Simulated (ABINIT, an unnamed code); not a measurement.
**GeSe (Pnma): one start, several treatments of the self-energy**

Aim: compare treatments of exchange, screening and correlation for the gap of GeSe (Pnma).

Main program and level: ABINIT 10.8.3; PBE and many-body steps on it, plane waves.

The database entry behind the starting cell differs from later determinations by our own check (about 0.3 % short), so it need not match the best structure at ambient conditions.

### Step 1. Starting point

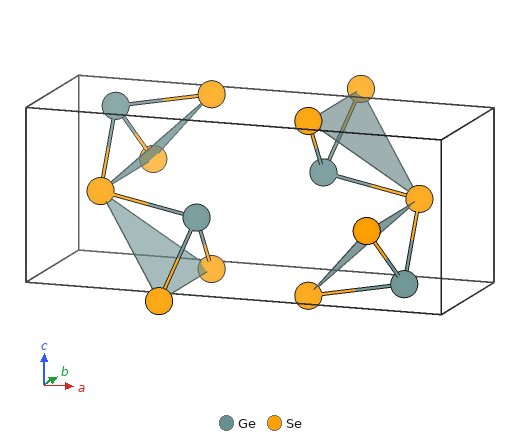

The starting structure, seen slightly off an axis (germanium teal, selenium orange). Some periodic images of atoms are drawn too.

The cell and positions come from the Crystallography Open Database and are kept as given unless a step says otherwise.

### Step 2. Empty states on the mesh, 1×4×4 mesh, 225 bands

This step: ABINIT 10.8.3; DFT, PBE, plane waves, norm-conserving pseudopotentials.

The sums over transitions need many empty states on a uniform mesh; this step solves for them.

File run.abi:

```
acell 3*1.0 Angstrom
rprim 
  10.790000000000 0.000000000000 0.000000000000
  0.000000000000 3.820000000000 0.000000000000
  0.000000000000 0.000000000000 4.380000000000
ntypat 2
znucl 32 34
natom 8
typat 1 1 1 1 2 2 2 2
xred 
  0.121000000000 0.750000000000 0.894000000000
  0.621000000000 0.750000000000 0.606000000000
  0.379000000000 0.250000000000 0.394000000000
  0.879000000000 0.250000000000 0.106000000000
  0.852000000000 0.750000000000 0.497000000000
  0.352000000000 0.750000000000 0.003000000000
  0.648000000000 0.250000000000 0.997000000000
  0.148000000000 0.250000000000 0.503000000000
pp_dirpath "pseudos"
pseudos "Ge.upf, Se.upf"
ecut 56
ngkpt 1 4 4
nshiftk 1
shiftk 0 0 0
kptopt 1
chksymbreak 0
iscf -2
irdden 1
istwfk *1
nband 225
nbdbuf 20
tolwfr 1e-09
nstep 60
prtvol 0
indata_prefix "in"
outdata_prefix "out"
tmpdata_prefix "tmp"
```

Command:

```console
$ OMP_NUM_THREADS=1 mpirun -n 4 abinit run.abi > log
```

Numbers of over 12 decimals in the logs are rounded to 6 here.

The program printed:

```text
.Version 10.8.3 of ABINIT. v10.8.2 released Aug 2026.

 Symmetries : space group Pn m a (# 62); Bravais oP (primitive ortho.)
[... echo of the input left out ...]
== DATASET  1 ==================================================================
-   mpi_nproc: 4, omp_nthreads: 1 (-1 if OMP is not activated)

--- !DatasetInfo
iteration_state: {dtset: 1, }
dimensions: {natom: 8, nkpt: 9, mband: 225, nsppol: 1, nspinor: 1, nspden: 1, mpw: 24448, }
cutoff_energies: {ecut:  56.0, pawecutdg:  -1.0, }
[...]
1.59355    1.60763    1.61302    1.63123    1.63272    1.63642    1.64580    1.64667
   1.65765    1.66019    1.66992    1.67057    1.67285    1.67760    1.68000    1.68114
   1.69143
 prteigrs : prtvol=0 or 1, do not print more k-points.

== END DATASET(S) ==============================================================
================================================================================

 -outvars: echo values of variables after computation  --------
            nband         225
             nkpt           9
          spgroup          62
 [... the other variables as echoed above ...]

 Calculation completed.
```

Elapsed: 10 min, on 4 MPI ranks of Arm Neoverse V2, shared host; peak memory 1.2 GiB.

Numbers from this step:

```
gap                                                           : 0.7380 eV
k of the valence top                                          : 0, 0, 0
k of the conduction bottom                                    : 0, 0, 0
least direct gap                                              : 0.7380 eV
k points computed                                             : 9
lowest point of the top converged band, above the valence top : 34.97 eV
```

On this mesh the gap is 0.738 eV.

The density comes from a self-consistent run that is not shown.

### Step 3. Screening, 1×4×4 mesh, 138 bands, screening to 98 eV

The RPA dielectric matrix is built and inverted for each q.

This step: RPA screening on PBE, plane waves, norm-conserving pseudopotentials.

run.abi, as its differences from that of step 2:

```diff
@@ -26,10 +26,11 @@
 chksymbreak 0
-iscf -2
-irdden 1
 istwfk *1
-nband 225
-nbdbuf 20
-tolwfr 1e-09
-nstep 60
-prtvol 0
+occopt 1
+irdwfk 1
+optdriver 3
+nband 138
+ecuteps 3.6
+inclvkb 2
+awtr 1
+symchi 1
 indata_prefix "in"
```

The program printed:

```text
.Version 10.8.3 of ABINIT. v10.8.2 released Aug 2026.

 Symmetries : space group Pn m a (# 62); Bravais oP (primitive ortho.)
[... echo of the input left out ...]
== DATASET  1 ==================================================================
-   mpi_nproc: 4, omp_nthreads: 1 (-1 if OMP is not activated)

--- !DatasetInfo
iteration_state: {dtset: 1, }
dimensions: {natom: 8, nkpt: 9, mband: 138, nsppol: 1, nspinor: 1, nspden: 1, mpw: 24448, }
cutoff_energies: {ecut:  56.0, pawecutdg:  -1.0, }
electrons: {nelect:   1.84000000E+02, charge:   0.00000000E+00, occopt:   1.00000000E+00, tsmear:   1.00000000E-02, }

 SCREENING: Calculation of the susceptibility and dielectric matrices

 Based on a program developped by R.W. Godby, V. Olevano, G. Onida, and L. Reining.
 Incorporated in ABINIT by V. Olevano, G.-M. Rignanese, and M. Torrent.
.Using double precision arithmetic ; gwpc =  8

[... cell and pseudopotentials left out ...]
--------------------------------------------------------------------------------

 ==== K-mesh for the wavefunctions ====
 Number of points in the irreducible wedge :     9
[... list of points left out ...]
 Together with  8 symmetry operations and time-reversal symmetry
 yields    16 points in the full Brillouin Zone.

 ==== Q-mesh for the screening function ====
 Number of points in the irreducible wedge :     9
[... list of points left out ...]
 Together with  8 symmetry operations and time-reversal symmetry
 yields    16 points in the full Brillouin Zone.

 setmesh: FFT mesh size selected  =    90x   32x   36
          total number of points  =       103680

 vcoul_init : cutoff-mode = AUXILIARY_FUNCTION
 q-points for optical limit:   1
     1)      0.000010    0.000020    0.000030

- screening: taking advantage of time-reversal symmetry
- Maximum band index for partially occupied states nbvw = 92
- Remaining bands to be divided among processors   nbcw = 46
- Number of bands treated by each node ~11

 Number of electrons calculated from density =  184.0000; Expected =  184.0000
 average of density, n =  0.151030
 r_s =    1.1649
 omega_plasma =   37.4875 [eV]

 calculating chi0 at frequencies [eV] :
  1    0.000000E+00    0.000000E+00
  2    0.000000E+00    3.748752E+01

--------------------------------------------------------------------------------
  q-point number  1        q = ( 0.000000, 0.000000, 0.000000) [r.l.u.]
--------------------------------------------------------------------------------
[... chi0 elements left out ...]
 For q-point:  0.000010 0.000020 0.000030
  dielectric constant =  13.9692
  dielectric constant without local fields =  16.1850

  Average fulfillment of the sum rule on Im[epsilon] for q-point    1 :     16.02  [%]
[... wings left out ...]
  q-point number  2        q = ( 0.000000, 0.250000, 0.000000) [r.l.u.]
--------------------------------------------------------------------------------
[... chi0 elements left out ...]
  Average fulfillment of the sum rule on Im[epsilon] for q-point    2 :     17.65  [%]

 [... 7 further q-points ...]
```

Run time: 6.5 min. Hardware: 4 MPI ranks; peak memory 8.4 GiB; 26 min of CPU time.

Numbers from this step:

```
ε∞ with local fields, on this mesh, along the program's q direction : 13.97
the same without local fields                                       : 16.18
plasma frequency                                                    : 37.49 eV
plane waves in the screening matrix                                 : 397
```

Local fields lower ε∞ by 14 %. On a Γ-centred mesh this coarse the value itself is usually too large, while a short band sum pulls it down.

### Step 4. G0W0, Godby-Needs plasmon pole

The self-energy is evaluated for the states that the input lists, and the levels follow from it, in one-shot runs by the linearised quasiparticle equation.

This step: G0W0 on PBE, plane waves, norm-conserving pseudopotentials.

run.abi, as its differences from that of step 3:

```diff
@@ -29,8 +29,15 @@
 irdwfk 1
-optdriver 3
+optdriver 4
 nband 138
+gwcalctyp 0
+ecutsigx 56
+symsigma 1
+nkptgw 1
+kptgw 
+  0.0000000000 0.0000000000 0.0000000000
+bdgw 
+  91 94
 ecuteps 3.6
-inclvkb 2
-awtr 1
-symchi 1
+irdscr 1
+ppmodel 1
 indata_prefix "in"
```

The program printed:

```text
.Version 10.8.3 of ABINIT. v10.8.2 released Aug 2026.

 Symmetries : space group Pn m a (# 62); Bravais oP (primitive ortho.)
[... echo of the input left out ...]
== DATASET  1 ==================================================================
-   mpi_nproc: 4, omp_nthreads: 1 (-1 if OMP is not activated)

--- !DatasetInfo
iteration_state: {dtset: 1, }
dimensions: {natom: 8, nkpt: 9, mband: 138, nsppol: 1, nspinor: 1, nspden: 1, mpw: 24448, }
cutoff_energies: {ecut:  56.0, pawecutdg:  -1.0, }
electrons: {nelect:   1.84000000E+02, charge:   0.00000000E+00, occopt:   1.00000000E+00, tsmear:   1.00000000E-02, }

 SIGMA: Calculation of the GW corrections

 Based on a program developped by R.W. Godby, V. Olevano, G. Onida, and L. Reining.
 Incorporated in ABINIT by V. Olevano, G.-M. Rignanese, and M. Torrent.
.Using double precision arithmetic ; gwpc =  8

[... cell and pseudopotentials left out ...]
--------------------------------------------------------------------------------

 ==== K-mesh for the wavefunctions ====
 Number of points in the irreducible wedge :     9
[... list of points left out ...]
 Together with  8 symmetry operations and time-reversal symmetry
 yields    16 points in the full Brillouin Zone.

 ==== Q-mesh for screening function ====
 Number of points in the irreducible wedge :     9
[... list of points left out ...]
 Together with  8 symmetry operations and time-reversal symmetry
 yields    16 points in the full Brillouin Zone.

 vcoul_init : cutoff-mode = AUXILIARY_FUNCTION
 q-points for optical limit:   1
     1)      0.000010    0.000020    0.000030
 setmesh: FFT mesh size selected  =   144x   50x   60
          total number of points  =       432000

 Number of electrons calculated from density =  184.0000; Expected =  184.0000
 average of density, n =  0.151030
 r_s =    1.1649
 omega_plasma =   37.4875 [eV]

 === KS Band Gaps ===
  >>>> For spin  1
   Minimum direct gap =   0.7378 [eV], located at k-point      :   0.0000  0.0000  0.0000
   Fundamental gap    =   0.7378 [eV], Top of valence bands at :   0.0000  0.0000  0.0000
                                       Bottom of conduction at :   0.0000  0.0000  0.0000
 SIGMA fundamental parameters:
 PLASMON POLE MODEL  1
 number of plane-waves for SigmaX                24355
 number of plane-waves for SigmaC and W            397
 number of plane-waves for wavefunctions         24355
 number of bands                                   138
 number of independent spin polarizations            1
 number of spinorial components                      1
 number of k-points in IBZ                           9
 number of q-points in IBZ                           9
 number of symmetry operations                       8
 number of k-points in BZ                           16
 number of q-points in BZ                           16
 number of frequencies for dSigma/dE                 9
 frequency step for dSigma/dE [eV]                0.25
 number of omega for Sigma on real axis              0
 max omega for Sigma on real axis  [eV]           0.00
 zcut for avoiding poles [eV]                     0.10

 EPSILON^-1 parameters (SCR file):
 dimension of the eps^-1 matrix on file            397
 dimension of the eps^-1 matrix used               397
 number of plane-waves for wavefunctions         24355
 number of bands                                   138
 number of q-points in IBZ                           9
 number of frequencies                               2
 number of real frequencies                          1
 number of imag frequencies                          1

 matrix elements of self-energy operator (all in [eV])

 Perturbative Calculation

--- !SelfEnergy_ee
iteration_state: {dtset: 1, }
kpoint     : [   0.000,    0.000,    0.000, ]
spin       : 1
KS_gap     :    0.738
QP_gap     :    1.078
Delta_QP_KS:    0.341
data: !SigmaeeData |
     Band     E0 <VxcDFT>   SigX SigC(E0)      Z dSigC/dE  Sig(E)    E-E0       E
       91   5.337 -13.588 -15.521   2.463   0.787  -0.270 -13.171   0.418   5.754
       92   6.069 -14.202 -15.764   2.264   0.791  -0.264 -13.646   0.556   6.625
       93   6.807 -11.481  -7.562  -2.797   0.799  -0.252 -10.584   0.897   7.703
       94   8.824 -11.341  -7.325  -2.829   0.805  -0.243 -10.385   0.956   9.780

== END DATASET(S) ==============================================================
================================================================================

 -outvars: echo values of variables after computation  --------
           etotal      0.0000000000E+00
            nband         138
             nkpt           9
          spgroup          62
 [... the other variables as echoed above ...]

 Calculation completed.
```

The job ended after 19 s (4 MPI ranks; peak memory 7 GiB; 77 s of CPU time).

Numbers from this step:

| Quantity | Value |
| --- | --- |
| G0W0 gap on the points computed | 1.078 eV |
| starting gap on the mesh | 0.7380 eV |
| k of the valence top | 0, 0, 0 |
| k of the conduction bottom | 0, 0, 0 |
| Z at the valence top | 0.791 |
| Z at the conduction bottom | 0.799 |
| least direct G0W0 gap on the computed points | 1.078 eV |

The gap on the mesh goes from 0.74 eV to 1.08 eV, a correction of +0.34 eV.

### Step 5. G0W0, Engel-Farid plasmon pole

run.abi, as its differences from that of step 4:

```diff
@@ -41,3 +41,3 @@
 irdscr 1
-ppmodel 1
+ppmodel 4
 indata_prefix "in"
```

The program printed:

```text
.Version 10.8.3 of ABINIT. v10.8.2 released Aug 2026.

 Symmetries : space group Pn m a (# 62); Bravais oP (primitive ortho.)
[... echo of the input left out ...]
== DATASET  1 ==================================================================
-   mpi_nproc: 4, omp_nthreads: 1 (-1 if OMP is not activated)

--- !DatasetInfo
iteration_state: {dtset: 1, }
dimensions: {natom: 8, nkpt: 9, mband: 138, nsppol: 1, nspinor: 1, nspden: 1, mpw: 24448, }
cutoff_energies: {ecut:  56.0, pawecutdg:  -1.0, }
electrons: {nelect:   1.84000000E+02, charge:   0.00000000E+00, occopt:   1.00000000E+00, tsmear:   1.00000000E-02, }

 SIGMA: Calculation of the GW corrections

 Based on a program developped by R.W. Godby, V. Olevano, G. Onida, and L. Reining.
 Incorporated in ABINIT by V. Olevano, G.-M. Rignanese, and M. Torrent.
.Using double precision arithmetic ; gwpc =  8

[... cell and pseudopotentials left out ...]
--------------------------------------------------------------------------------

 ==== K-mesh for the wavefunctions ====
 Number of points in the irreducible wedge :     9
[... list of points left out ...]
 Together with  8 symmetry operations and time-reversal symmetry
 yields    16 points in the full Brillouin Zone.

 ==== Q-mesh for screening function ====
 Number of points in the irreducible wedge :     9
[... list of points left out ...]
 Together with  8 symmetry operations and time-reversal symmetry
 yields    16 points in the full Brillouin Zone.

 vcoul_init : cutoff-mode = AUXILIARY_FUNCTION
 q-points for optical limit:   1
     1)      0.000010    0.000020    0.000030
 setmesh: FFT mesh size selected  =   144x   50x   60
          total number of points  =       432000

 Number of electrons calculated from density =  184.0000; Expected =  184.0000
[...]
number of k-points in IBZ                           9
 number of q-points in IBZ                           9
 number of symmetry operations                       8
 number of k-points in BZ                           16
 number of q-points in BZ                           16
 number of frequencies for dSigma/dE                 9
 frequency step for dSigma/dE [eV]                0.25
 number of omega for Sigma on real axis              0
 max omega for Sigma on real axis  [eV]           0.00
 zcut for avoiding poles [eV]                     0.10

 EPSILON^-1 parameters (SCR file):
 dimension of the eps^-1 matrix on file            397
 dimension of the eps^-1 matrix used               397
 number of plane-waves for wavefunctions         24355
 number of bands                                   138
 number of q-points in IBZ                           9
 number of frequencies                               2
 number of real frequencies                          1
 number of imag frequencies                          1

 matrix elements of self-energy operator (all in [eV])

 Perturbative Calculation

--- !SelfEnergy_ee
iteration_state: {dtset: 1, }
kpoint     : [   0.000,    0.000,    0.000, ]
spin       : 1
KS_gap     :    0.738
QP_gap     :    1.082
Delta_QP_KS:    0.344
data: !SigmaeeData |
     Band     E0 <VxcDFT>   SigX SigC(E0)      Z dSigC/dE  Sig(E)    E-E0       E
       91   5.337 -13.588 -15.521   2.424   0.812  -0.232 -13.190   0.399   5.735
       92   6.069 -14.202 -15.764   2.243   0.815  -0.227 -13.647   0.555   6.624
       93   6.807 -11.481  -7.562  -2.826   0.823  -0.215 -10.581   0.899   7.706
       94   8.824 -11.341  -7.325  -2.815   0.830  -0.205 -10.345   0.996   9.820

== END DATASET(S) ==============================================================
================================================================================

 -outvars: echo values of variables after computation  --------
           etotal      0.0000000000E+00
            nband         138
             nkpt           9
          spgroup          62
 [... the other variables as echoed above ...]

 Calculation completed.
```

It took 17 s on 4 MPI ranks; peak memory 6.9 GiB.

Numbers from this step:

- G0W0 gap on the points computed: 1.082 eV
- starting gap on the mesh: 0.7380 eV
- k of the valence top: 0, 0, 0
- k of the conduction bottom: 0, 0, 0
- Z at the valence top: 0.815
- Z at the conduction bottom: 0.823
- least direct G0W0 gap on the computed points: 1.082 eV

Against G0W0 in ABINIT (1×4×4 mesh, 138 bands, screening to 98 eV, Godby-Needs plasmon pole), the gap moves by +0.004 eV.

(Continued in part 2 of 2.)

[Paths, hosts, dates, memory and timing lines, banners, echoed tables and standing remarks are left out of the program output.]

[Logs are printed without paths, hosts, clocks, repeated set-up lines and the standing remarks that a program may print on its own settings, such as how far it seeks lower states.]

[Runs of the session that timed out or met a known fault of the program may be left out.]

[Hosts, paths, dates, database ids (printed as entryN), source tags and the programs' standing remarks are cut or masked in the printed files.]

[G0W0 gaps are taken among the corrected bands and points alone; a level outside them can change the order at an edge.]

[Where the unnamed code stands beside ABINIT at settings called matched, ABINIT's density can come from a denser mesh and the files from another edition; pairs whose starting gaps differed by over 0.03 eV were left out, so agreement reads better than it is.]
